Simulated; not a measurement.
# V_Li(2) in Li₉S₃N: formation energy and charge states

A Li vacancy (V_Li(2)) in Li₉S₃N (Pm3̄m), in a supercell of 104 atoms. The total energies were computed with PBEsol. The number in brackets tells inequivalent sites apart, in the order of the run's input. Formation energies are given with chemical potentials of the pure elements. For Li this is the Li-rich limit, where the defect costs the most; other conditions shift all charge states alike. Each straight piece belongs to one charge state, whose charge is the slope; dots mark the transition levels.

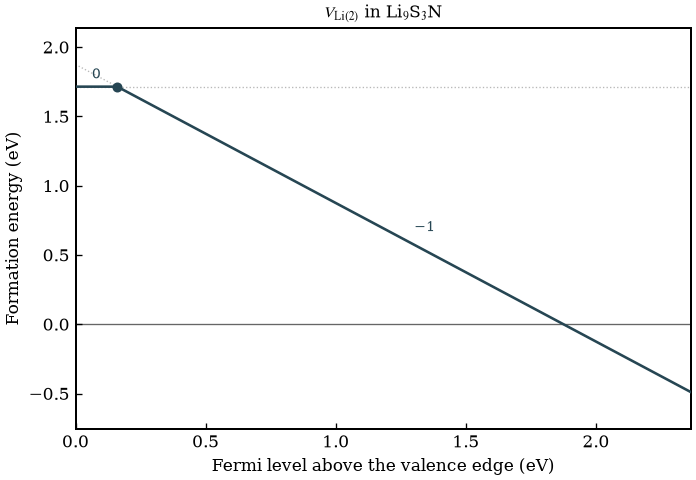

As the Fermi level rises through the gap, the lowest state goes 0 → −1. The transition level is ε(0/−1) = 0.16 eV, counted from the valence edge. ε(0/−1) lies so close to a band edge that a cell of 104 atoms can't tell it from a shallow level. The formation energy is negative above about 1.9 eV; the crystal would take up the defect until the Fermi level leaves that range.

| charge state | formation energy at the valence edge (eV) | at the conduction edge (eV) |
| --- | --- | --- |
| 0 | 1.71 | 1.71 |
| −1 | 1.87 | −0.49 |

Charge states from 0 to −1 were run. The corrections for finite cell size reach 0.20 eV. PBEsol gives a gap of 2.37 eV, probably less than the measured one, and it can misplace deep levels by several tenths of an eV. The host's structure is taken as given; whether Li₉S₃N has it at room conditions isn't tested.

Measured cost of this study's runs, whether or not they are used above, all on 4 threads of Arm Neoverse V2, shared host:

| run | level | formula | atoms | charge | k-mesh | cutoff | wall time |
| --- | --- | --- | --- | --- | --- | --- | --- |
| relaxation of atoms | PBEsol | Li71S24N8 | 103 | -1 | 1×1×1 | 420 eV | 37 s |
| relaxation of atoms | PBEsol, spin-polarised | Li71S24N8 | 103 | 0 | 1×1×1 | 420 eV | 83 s |
| relaxation of atoms | PBEsol | Li9S3N | 13 in the unit cell | 0 | 1×1×1 | 420 eV | 17 s |
| SCF, from a saved state | PBEsol | Li71S24N8 | 103 | -1 | 1×1×1 | 420 eV | 11 s |
| SCF, from a saved state | PBEsol, spin-polarised | Li71S24N8 | 103 | 0 | 1×1×1 | 420 eV | 26 s |
| SCF and fields at the nuclei, from a saved state | PBEsol, spin-polarised | Li71S24N8 | 103 | 0 | 1×1×1 | 420 eV | 23 s |
| SCF | PBEsol | Li9S3N | 104 | 0 | 1×1×1 | 420 eV | 12 s |
| SCF and bands | PBEsol | Li9S3N | 13 | 0 | 5×5×5 | 420 eV | 3.1 s |
| place-levels (post-processing) | PBEsol | Li71S24N8 | 103 | 0 | – | – | 0.22 s |

Each time is that of one step. Some steps read the files of earlier runs, which need not all be listed here.
